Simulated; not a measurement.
# BaWO₄: crystal structure

BaWO₄ (space group I4₁/a, No. 88), a = 5.606 Å and c = 12.554 Å. Cell and atoms were relaxed with PBEsol.

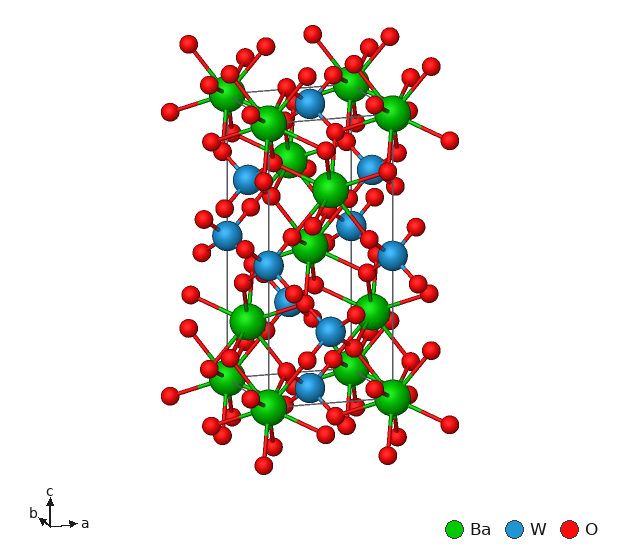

The frame is the conventional cell. Atoms beyond the cell are drawn where they complete the neighbours of those inside.

**How many O atoms surround each Ba, and how far away?** Eight O, 2.71–2.76 Å away.

**How many O atoms surround each W, and how are they arranged?** Four O, at the corners of a tetrahedron, 1.79 Å away.

**And seen from O: to which atoms is it bound?** To two Ba and one W.

Run time: 3.5 min on 2 threads of Arm Neoverse V1, shared host (cell relaxation, PBEsol, BaWO4, 12 atoms, k-mesh 5×5×7, cutoff 420 eV).
